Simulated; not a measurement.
# Cost against accuracy in the optics of InSe (model structure)

Aim: to see which settings the spectrum of InSe (model structure) depends on, and what each costs. The structure is a model built here, which may or may not match a known phase.

Program: an electronic-structure code. Level of theory: DFT, PBE, plane-wave PAW, default files, scalar-relativistic, independent-particle optical response without local fields. Results are calculated unless marked as measured.

## 1. Starting point

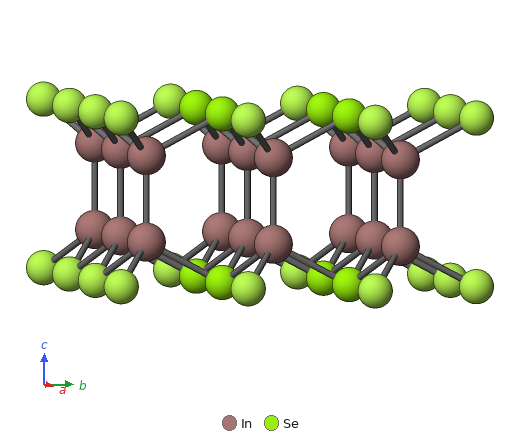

The cell as given, from the side, with the c axis up (indium brown, selenium green). 2×2×1 cells are drawn. Some periodic images of atoms are drawn too.

The cell holds 4 atoms: 2 In and 2 Se. Its edges and angles: a = 4.055 Å, b = 4.055 Å, c = 33.996 Å, α = 90.0°, β = 90.0°, γ = 60.0°. All Ga replaced by In in a single layer of GaSe. Vacuum lies along c. The height across the vacuum is the one that the program set for its solve, not the one typed.

## 2. Relaxation

Spectra hang on bond lengths, so the cell is first brought to its minimum.

This step: DFT, PBE, plane-wave PAW, default files, scalar-relativistic, relaxation.

Input file input.yaml:

```yaml
crystal:
  lattice:
    - [4.0549047, 0.0, 0.0]
    - [2.02745236, 3.51165048, 0.0]
    - [0.0, 0.0, 20.74487116]
  atoms:
    - { symbol: In, position: [0.0, 0.0, 0.43689915] }
    - { symbol: In, position: [0.0, 0.0, 0.56304777] }
    - { symbol: Se, position: [0.66666667, 0.66666667, 0.62286881] }
    - { symbol: Se, position: [0.66666667, 0.66666667, 0.37713119] }
  periodic: [true, true, false]
kpoints:
  mp_grid: { grid: [8, 8, 1] }
scf:
  occupations: { method: fermi_dirac, width: 0.05 }
hamiltonian:
  xc: pbe
  pseudopotentials: { kind: paw }
output:
  forces: true
  stress: true
relax:
  f_tol: 0.02
  max_steps: 50
  cell: {}
```

Command:

```bash
$ dft run input.yaml --threads 4 --pin off --max-ram 8192MiB --backend cpu --events-out ev --progress --plain --runs-dir out
```

Numbers of over 12 decimals in the logs are rounded to 6 here.

The program printed:

```text
[...]
cell:  # Å, volume = 490.8284 Å³
    - [4.083083, -5.8136241993304545e-9, 0]
    - [2.041542, 3.536054, 0]
    - [0, 0, 33.995591]
  atoms:
    - { symbol: In, position: [1.8777666152993363e-17, 1.7955818719827144e-17, 0.263555] }
    - { symbol: In, position: [1.8229767863315086e-17, 1.9051615296481306e-17, 0.346651] }
    - { symbol: Se, position: [0.666667, 0.666667, 0.384158] }
    - { symbol: Se, position: [0.666667, 0.666667, 0.226048] }
[key lines of the parts left out:]
SCF converged after 7 iterations
Free energy (F): -22135.939675 eV
Fermi energy:    -5.176444 eV
P = ½ c Tr σ = 0.0182 N/m
```

Wall time 14 s (4 threads of Intel Xeon Platinum 8488C (Sapphire Rapids), shared host); peak memory 0.9 GiB; 55 s of CPU time.

With the open boundary the program solves in a cell lengthened to 34.0 Å along the normal; volumes below are of that cell.

Step by step:

| step | energy less that of the first step (eV) | largest force component (eV/Å) | volume (Å³) |
| --- | --- | --- | --- |
| 1 | 0.0000 | 1.0381 | 484.08 |
| 2 | -0.1296 | 0.3405 | 488.76 |
| 3 | -0.1468 | 0.1353 | 489.60 |
| 4 | -0.1490 | 0.0268 | 490.53 |
| 5 | -0.1491 | 0.0029 | 490.83 |
| 6* | -0.1494 | 0.0028 | 490.83 |

Relaxation steps marked * repeat the geometry before them on a plane-wave basis chosen anew for their cell, so energy and pressure can jump there.

The run keeps the 12 symmetry operations that it works with, so distortions that break them were not tested.

| cell as run | before | after | change |
| --- | --- | --- | --- |
| a (Å) | 4.055 | 4.083 | +0.7 % |
| b (Å) | 4.055 | 4.083 | +0.7 % |

The atoms that moved most (Å, along periodic axes as changes of fractional coordinates times the final cell, across vacuum about the mean position):

| atom | dx | dy | dz | length |
| --- | --- | --- | --- | --- |
| Se3 | 0.000 | 0.000 | 0.139 | 0.139 |
| Se4 | 0.000 | 0.000 | -0.139 | 0.139 |
| In1 | 0.000 | 0.000 | -0.104 | 0.104 |
| In2 | 0.000 | 0.000 | 0.104 | 0.104 |

Final coordinates:

```cif
data_structure
_symmetry_space_group_name_H-M 'P 1'
_symmetry_Int_Tables_number 1
_cell_length_a 4.0831
_cell_length_b 4.0831
_cell_length_c 33.9956
_cell_angle_alpha 90.000
_cell_angle_beta 90.000
_cell_angle_gamma 60.000
_cell_volume 490.83
loop_
_atom_site_label
_atom_site_type_symbol
_atom_site_fract_x
_atom_site_fract_y
_atom_site_fract_z
_atom_site_occupancy
In1 In 0.00000 0.00000 0.26356 1
In2 In 0.00000 0.00000 0.34665 1
Se3 Se 0.66667 0.66667 0.38416 1
Se4 Se 0.66667 0.66667 0.22605 1
```

The relaxation ends with a largest force component of 0.0028 eV/Å.

## 3. Spectrum

The spectrum is a sum over vertical transitions between filled and empty bands at the fixed density, so many empty bands are needed.

This step: DFT, PBE, plane-wave PAW, default files, scalar-relativistic, independent-particle optical response without local fields.

Input file input.yaml:

```yaml
crystal:
  lattice:
    - [4.0830832647, -5.8e-09, 0.0]
    - [2.0415416374, 3.5360538301, 0.0]
    - [0.0, 0.0, 20.38]
  atoms:
    - { symbol: In, position: [0.0, 0.0, 0.4306943564] }
    - { symbol: In, position: [0.0, 0.0, 0.5693056436] }
    - { symbol: Se, position: [0.6666666667, 0.6666666667, 0.6318699145] }
    - { symbol: Se, position: [0.6666666667, 0.6666666667, 0.3681300855] }
kpoints:
  mp_grid: { grid: [8, 8, 1] }
scf:
  occupations: { method: fixed }
hamiltonian:
  xc: pbe
  pseudopotentials: { kind: paw }
output:
  optics:
    e_range: [0, 15]
    de: 0.05
    sigma: 0.1
    nscf_kmesh: { grid: [15, 15, 1] }
    bands: { spectra_wanted_up_to: 15 }
```

The program printed:

```text
[...]
Crystal: 4 atoms, lattice volume = 294.246 Å³
Basis set: ecut = 420 eV, 5733 PW (Γ)
Bands: 35, of which v1, the nominal top of the filled ones, is band 29 counted from 1 (28 counted from 0)
[...]
k-points: 10 of 64 (time reversal used)
[...]
SCF 1 converged in 10 iterations: F = -22135.939669 eV  dr2 = 4.36e-13
[...]
SCF converged after 10 iterations
Free energy (F): -22135.939669 eV
[...]
Fermi energy:    -0.958775 eV
[...]
(head of the table of spectra)
# eps_inf(xx yy zz) = 4.143770 4.143770 4.192327
# eps_inf_bands = all
# eps_inf_summed_bands(xx yy zz) = 4.097355 4.097355 4.145881
# eps_inf_completed(xx yy zz) = 4.143770 4.143770 4.192327
# k_sum = mesh_cells
# eps2_relative_error = 0.0011
# eps_inf_relative_error = 0.0039
# f_sum_n_eff(xx yy zz) = 23.689820 23.689820 23.659968 of n_electrons = 58.000000
# f_sum_n_eff_momentum_only(xx yy zz) = 19.230798 19.230798 19.181437
# n_bands = 91
# n_bands_set_by = photon_energy
# valid_up_to_ev = 20.714995
# evaluated_top_ev = 70.100000
# all_electron_strengths = true
# band_completion = completed
# lanczos_steps = 7
# wanted_up_to_ev = 15.000000
# change_inside_cells = 0.0007 (estimated)
```

It took 44 s on 4 threads; peak memory 1.6 GiB; 2.7 min of CPU time.

Numbers from this step:

```
static polarisability along x                         : 5.099 Å
onset (0.5 % absorbance, or the direct gap if higher) : 1.857 eV
strongest absorbance peak                             : 4.193 eV
peak absorbance                                       : 24.86 %
least direct gap on the mesh                          : 1.474 eV
bands summed                                          : 91
spectra valid up to                                   : 20.71 eV
program's estimate of the k-sum error in Im epsilon   : 0.11 %
electrons in the f-sum                                : 23.69
```

The absorbance of the free sheet, E ∥ x or y has structure finer than the step of the table below, so its rows give means over 0.5 eV, whole bins alone (the curve runs from 0 to 15 eV). Peaks (eV: height): 4.20: 24.8, 5.05: 16.6, 6.10: 21.5, 8.95: 9.60.

Table of absorbance of the free sheet, E ∥ x or y by photon energy; means over each step:

| photon energy (eV) | absorbance of the free sheet, E ∥ x or y (%) |
| --- | --- |
| 1.5 | 0.00119 |
| 2.0 | 1.79 |
| 2.5 | 2.72 |
| 3.0 | 6.98 |
| 3.5 | 16.6 |
| 4.0 | 23.7 |
| 4.5 | 17.3 |
| 5.0 | 14.4 |
| 5.5 | 14.0 |
| 6.0 | 18.5 |
| 6.5 | 15.5 |
| 7.0 | 10.7 |
| 7.5 | 8.49 |
| 8.0 | 8.32 |
| 8.5 | 5.77 |
| 9.0 | 7.71 |
| 9.5 | 7.59 |
| 10.0 | 5.31 |
| 10.5 | 4.77 |
| 11.0 | 3.80 |
| 11.5 | 3.10 |
| 12.0 | 2.93 |
| 12.5 | 2.52 |
| 13.0 | 2.70 |
| 13.5 | 2.77 |
| 14.0 | 3.30 |
| 14.5 | 3.02 |

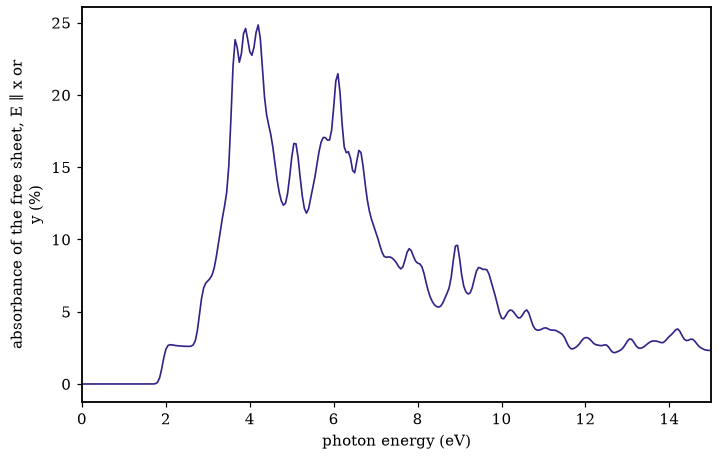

Absorbance of the free sheet, E ∥ x or y, plotted against photon energy.

## 4. Line width, 0.03 eV

The broadening is typed; it stands in for lifetimes and for the finite mesh, and it sets peak heights.

input.yaml: that of step 3 with these lines changed.

```diff
@@ -21,3 +21,3 @@
     de: 0.05
-    sigma: 0.1
+    sigma: 0.03
     nscf_kmesh: { grid: [15, 15, 1] }
```

The program printed:

```text
[...]
Crystal: 4 atoms, lattice volume = 294.246 Å³
Basis set: ecut = 420 eV, 5733 PW (Γ)
Bands: 35, of which v1, the nominal top of the filled ones, is band 29 counted from 1 (28 counted from 0)
[...]
k-points: 10 of 64 (time reversal used)
[...]
SCF 1 converged in 10 iterations: F = -22135.939669 eV  dr2 = 4.36e-13
[...]
SCF converged after 10 iterations
Free energy (F): -22135.939669 eV
[...]
Fermi energy:    -0.958775 eV
[...]
(head of the table of spectra)
# eps_inf(xx yy zz) = 4.142892 4.142892 4.190965
# eps_inf_bands = all
# eps_inf_summed_bands(xx yy zz) = 4.095961 4.095961 4.144062
# eps_inf_completed(xx yy zz) = 4.142892 4.142892 4.190965
# k_sum = mesh_cells
# eps2_relative_error = 0.0006
# eps_inf_relative_error = 0.0039
# f_sum_n_eff(xx yy zz) = 23.587098 23.587098 23.551627 of n_electrons = 58.000000
# f_sum_n_eff_momentum_only(xx yy zz) = 19.178612 19.178612 19.133910
# n_bands = 90
# n_bands_set_by = photon_energy
# valid_up_to_ev = 20.799115
# evaluated_top_ev = 69.650000
# all_electron_strengths = true
# band_completion = completed
# lanczos_steps = 7
# wanted_up_to_ev = 15.000000
# change_inside_cells = 0.0008 (estimated)
```

The job ended after 46 s (4 threads; peak memory 1.6 GiB).

Numbers from this step:

* static polarisability along x: 5.097 Å
* onset (0.5 % absorbance, or the direct gap if higher): 1.902 eV
* strongest absorbance peak: 3.647 eV
* peak absorbance: 29.56 %
* bands summed: 90
* spectra valid up to: 20.80 eV
* program's estimate of the k-sum error in Im epsilon: 0.06 %
* electrons in the f-sum: 23.59

The absorbance of the free sheet has structure finer than the step of the table below, so its rows give means over 1 eV, whole bins alone (the curve runs from 0 to 15 eV). Peaks (eV: height): base run 4.2: 24.8, 5.0: 16.6, 6.1: 21.5, 8.9: 9.60; line width, 0.03 eV 3.6: 29.5, 3.9: 28.6, 4.2: 28.0, 5.0: 18.5, 6.1: 24.4, 6.6: 17.4, 8.9: 11.4.

The runs together. Absorbance of the free sheet against photon energy; means over each step:

| photon energy (eV) | base run (%) | line width, 0.03 eV (%) |
| --- | --- | --- |
| 1 | 0 | 0 |
| 2 | 1.55 | 1.55 |
| 3 | 7.20 | 7.11 |
| 4 | 22.1 | 22.0 |
| 5 | 14.0 | 13.9 |
| 6 | 17.0 | 16.9 |
| 7 | 11.3 | 11.4 |
| 8 | 7.66 | 7.64 |
| 9 | 7.16 | 7.16 |
| 10 | 5.79 | 5.75 |
| 11 | 3.98 | 4.01 |
| 12 | 2.80 | 2.79 |
| 13 | 2.58 | 2.58 |
| 14 | 3.18 | 3.18 |

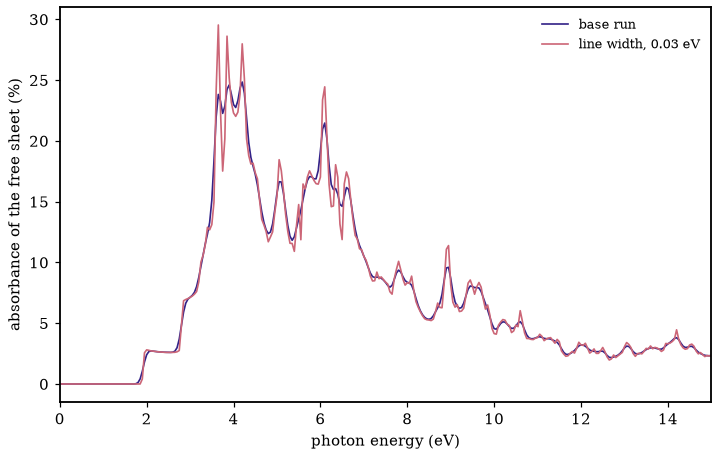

Absorbance of the free sheet against photon energy.

The static polarisability stays at 5.10 Å, the least direct gap stays at 1.47 eV, the onset goes from 1.86 to 1.90 eV and the strongest peak goes from 4.19 to 3.65 eV, at about the same cost.

## 5. What came out

* static polarisability along x: 5.10 Å
* onset (0.5 % absorbance, or the direct gap if higher): 1.86 eV
* strongest absorbance peak: 4.19 eV
* peak absorbance: 24.9 %

What this shows: The static polarisability changes by under 1 % in “line width, 0.03 eV”. In the base run the highest peak of the absorbance is 24.9 % of normally incident light, at 4.19 eV (E ∥ x, up to 15 eV). Excitons and phonon-assisted transitions are missing, and so are local fields; PBE gaps are as a rule too small, which pulls the onset down and the polarisability up. In the base run ε includes the program's bounded estimate of what the bands above those summed add. Spin-orbit coupling is left out although heavy atoms are present. In the base run the cell is 20.4 Å high, and the in-plane polarisability is (ε − 1) times that height over 4π; a run in another cell uses its own height.

[Logs are printed without paths, hosts, clocks, repeated set-up lines and the standing remarks that a program may print on its own settings, such as how far it seeks lower states.]

[Hosts, paths, dates, database ids (printed as entryN), source tags and the programs' standing remarks are cut or masked in the printed files.]
